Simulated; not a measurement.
## Geometry relaxation of SiH4

- system: SiH4
- method: RKS PBE0-D4/def2-TZVP

Figures and captions count atoms from 1; the log counts them from 0 in places.

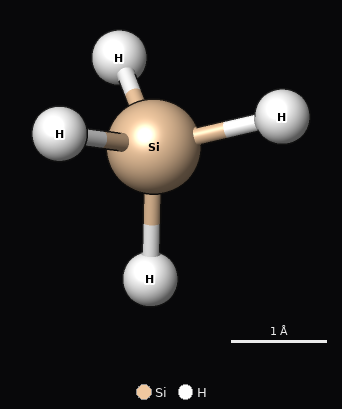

Fig. 1: The starting structure (ball-and-stick view, seen at a tilt). Bond lengths as drawn: H–Si 1.48 to 1.49 Å.

Key numbers:

- outcome: converged
- total energy: −7939.1200 eV
- mean-field energy: −7939.0854 eV
- dispersion energy: −0.0346 eV
- SCF solution under orbital rotations: stable
- largest force (length of the vector) at the end: 0.001 eV/Å
- dipole moment: 0.00 D
- hardware: 4 CPU threads, shared host
- wall time: 0.9 s (CPU time 2.6 s)
- peak memory: 0.68 GiB

Input file:
```yaml
crystal:
  periodic: [false, false, false]
  atoms:
    - {symbol: Si, position_ang: [1.806016, -1.661780, 0.991615]}
    - {symbol: H, position_ang: [1.134973, -0.500547, 1.630148]}
    - {symbol: H, position_ang: [3.117330, -1.885057, 1.654451]}
    - {symbol: H, position_ang: [0.965320, -2.874325, 1.138632]}
    - {symbol: H, position_ang: [2.033576, -1.371366, -0.446494]}
basis:
  gaussian: {orbitals: def2-TZVP}
hamiltonian: {xc: pbe0, dispersion: d4}
relax: {f_tol: 0.005, max_steps: 200}
```

Launch command:
```bash
dft run in.yaml --threads 4 --pin off --events-out ev --progress --plain --max-ram 41984MiB --backend cpu
```

Output:
```
Functional definition: PBE0
  name "PBE0"
  cite "Adamo & Barone, J. Chem. Phys. 110, 6158 (1999) doi:10.1063/1.478522"
  cite "Perdew, Burke & Ernzerhof, Phys. Rev. Lett. 77, 3865 (1996) doi:10.1103/PhysRevLett.77.3865"
  parent pbe
  parameter a = 0.25
  parameter kappa = 0.804
  parameter beta = 0.06672455060314922
  exchange = (1 - a)*pbe_x(kappa = kappa, mu = beta*pi^2/3) + a*exact_x
  correlation = pbe_c(beta = beta)
444 factors; their error is unknown
mean field evaluation 1: about -7938.7872 eV, gradient 8.5e0 eV
mean field evaluation 2: about -7939.0058 eV, gradient 3.9e0 eV
mean field evaluation 4: about -7939.0506 eV, gradient 8.0e-2 eV
mean field evaluation 8: about -7939.0849 eV, gradient 5.0e-4 eV
mean field -7939.08488746 eV, -291.7559883091 hartree, gradient 1.6e-5 eV, S^2 0.000000; 0 other end points of the search recorded, 0 dependent functions left out
the calculation of the forces begins
reference -7939.08491376 eV, -291.7559892755 hartree; 9, 9 occupied and 52, 52 virtual orbitals, 444 factors
relax step   1: F+E_penalty+E_count = -7939.11946902 eV  Δ(F+E_penalty+E_count) = +0.000e0 eV  max|allowed force component| = 9.642e-2 eV/Å  Δτ_max = 0.0000 Å  (18 SCF iters, accepted)
these checks for a lower state are left out or cut short: starts, cluster_reference, orbital_swaps, neighbouring_geometries, increment
444 factors; their error is unknown
mean field evaluation 16: about -7939.0854 eV, gradient 2.8e-5 eV
mean field -7939.08536983 eV, -291.7560060359 hartree, gradient 2.8e-5 eV, S^2 0.000000; 0 other end points of the search recorded, 0 dependent functions left out
the calculation of the forces begins
reference -7939.08539613 eV, -291.7560070024 hartree; 9, 9 occupied and 52, 52 virtual orbitals, 444 factors
relax step   2: F+E_penalty+E_count = -7939.11995133 eV  Δ(F+E_penalty+E_count) = -4.823e-4 eV  max|allowed force component| = 1.369e-2 eV/Å  Δτ_max = 0.0076 Å  (20 SCF iters, accepted)
these checks for a lower state are left out or cut short: starts, cluster_reference, orbital_swaps, neighbouring_geometries, increment
444 factors; their error is unknown
mean field -7939.08538790 eV, -291.7560067000 hartree, gradient 5.7e-5 eV, S^2 0.000000; 0 other end points of the search recorded, 0 dependent functions left out
the calculation of the forces begins
reference -7939.08541420 eV, -291.7560076664 hartree; 9, 9 occupied and 52, 52 virtual orbitals, 444 factors
relax step   3: F+E_penalty+E_count = -7939.11996840 eV  Δ(F+E_penalty+E_count) = -1.707e-5 eV  max|allowed force component| = 1.090e-2 eV/Å  Δτ_max = 0.0022 Å  (15 SCF iters, accepted)
these checks for a lower state are left out or cut short: starts, cluster_reference, orbital_swaps, neighbouring_geometries, increment
444 factors; their error is unknown
mean field -7939.08540058 eV, -291.7560071660 hartree, gradient 3.0e-5 eV, S^2 0.000000; 0 other end points of the search recorded, 0 dependent functions left out
the calculation of the forces begins
reference -7939.08542688 eV, -291.7560081325 hartree; 9, 9 occupied and 52, 52 virtual orbitals, 444 factors
relax step   4: F+E_penalty+E_count = -7939.11998198 eV  Δ(F+E_penalty+E_count) = -1.359e-5 eV  max|allowed force component| = 4.595e-4 eV/Å  Δτ_max = 0.0006 Å  (14 SCF iters, accepted)
444 factors; their error is unknown
mean field evaluation 32: about -7939.0854 eV, gradient 1.3e-2 eV
```

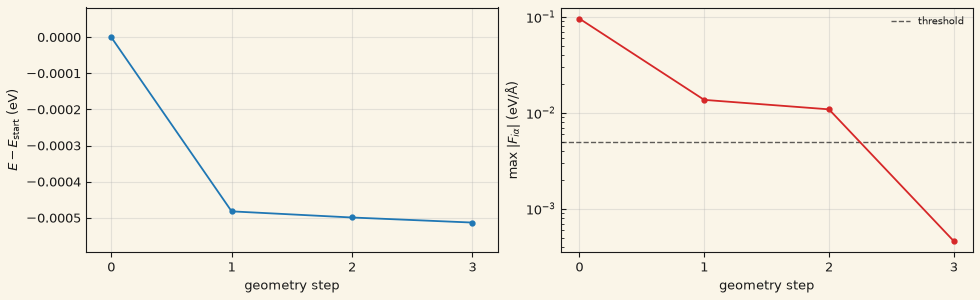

Fig. 2: Progress of the relaxation, step by step (the first geometry is step 0 here and step 1 in the log). Si1 moves most after the best rigid fit: 0.007 Å. Largest moves by element: Si 0.007 Å, H 0.005 Å. The energy falls by 0.001 eV in 3 geometry steps. Largest force component: 0.096 eV/Å at the start, 0.00046 eV/Å at the end. (Atoms are counted from 1 in the order of the input.)

```
mean field -7939.08540058 eV, -291.7560071660 hartree, gradient 3.0e-5 eV, S^2 0.000000; 1 other end points of the search recorded, 0 dependent functions left out
the calculation of the forces begins
reference -7939.08542688 eV, -291.7560081325 hartree; 9, 9 occupied and 52, 52 virtual orbitals, 444 factors
Total energy: -7939.12000828 eV, -291.7572789756 hartree
Atom 0 at     1.811445    -1.658620     0.993671 Å, force     0.000229     0.000314     0.000077 eV/Å
Atom 1 at     1.130814    -0.502210     1.629188 Å, force    -0.000032     0.000108     0.000076 eV/Å
Atom 2 at     3.120114    -1.888015     1.656396 Å, force     0.000020    -0.000001     0.000006 eV/Å
Atom 3 at     0.965375    -2.870316     1.136195 Å, force    -0.000285    -0.000460     0.000064 eV/Å
Atom 4 at     2.029467    -1.373913    -0.447097 Å, force     0.000069     0.000039    -0.000223 eV/Å
Dipole moment:     0.000001    -0.000006     0.000001 e Å
```

Trajectory as extended XYZ (Å, eV, eV/Å), 4 frames, from step=1 to step=4:
```
5
Properties=species:S:1:pos:R:3:forces:R:3 step=1 energy=-7939.11947
Si    1.8060   -1.6618    0.9916    0.0964   0.0668   0.0367
H     1.1350   -0.5005    1.6301   -0.0219  -0.0205  -0.0121
H     3.1173   -1.8851    1.6545   -0.0206  -0.0142  -0.0070
H     0.9653   -2.8743    1.1386   -0.0279  -0.0165  -0.0101
H     2.0336   -1.3714   -0.4465   -0.0260  -0.0157  -0.0075
5
Properties=species:S:1:pos:R:3:forces:R:3 step=2 energy=-7939.11995
Si    1.8123   -1.6583    0.9940    0.0028   0.0067   0.0007
H     1.1295   -0.5024    1.6290    0.0082  -0.0016  -0.0003
H     3.1213   -1.8890    1.6571   -0.0108   0.0057  -0.0062
H     0.9657   -2.8688    1.1355   -0.0059  -0.0137   0.0041
H     2.0284   -1.3745   -0.4473    0.0057   0.0029   0.0016
5
Properties=species:S:1:pos:R:3:forces:R:3 step=3 energy=-7939.11997
Si    1.8115   -1.6586    0.9937   -0.0002  -0.0002   0.0000
H     1.1311   -0.5027    1.6289   -0.0051   0.0088   0.0049
H     3.1196   -1.8879    1.6561    0.0099  -0.0017   0.0050
H     0.9657   -2.8698    1.1361   -0.0064  -0.0092   0.0011
H     2.0294   -1.3740   -0.4465    0.0017   0.0022  -0.0109
5
Properties=species:S:1:pos:R:3:forces:R:3 step=4 energy=-7939.11998
Si    1.8114   -1.6586    0.9937    0.0002   0.0003   0.0001
H     1.1308   -0.5022    1.6292    0.0000   0.0001   0.0001
H     3.1201   -1.8880    1.6564    0.0000   0.0000   0.0000
H     0.9654   -2.8703    1.1362   -0.0003  -0.0005   0.0001
H     2.0295   -1.3739   -0.4471    0.0001   0.0000  -0.0002
```

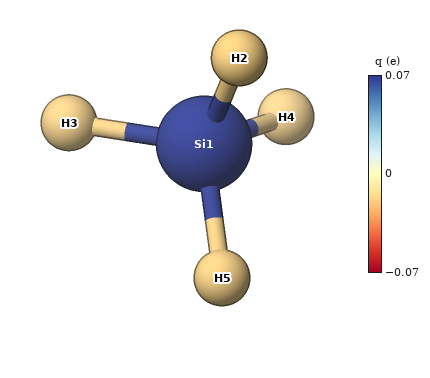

Fig. 3: Mulliken charges, as the colour of each atom (ball-and-stick view, seen at a tilt; atoms are numbered from 1 in the order of the input; Mulliken charges depend strongly on the basis). By element: Si +0.07 and H −0.02 e.

Hardware used: 4 threads of AMD EPYC 7R13. The machine was shared, and the program was a development build.
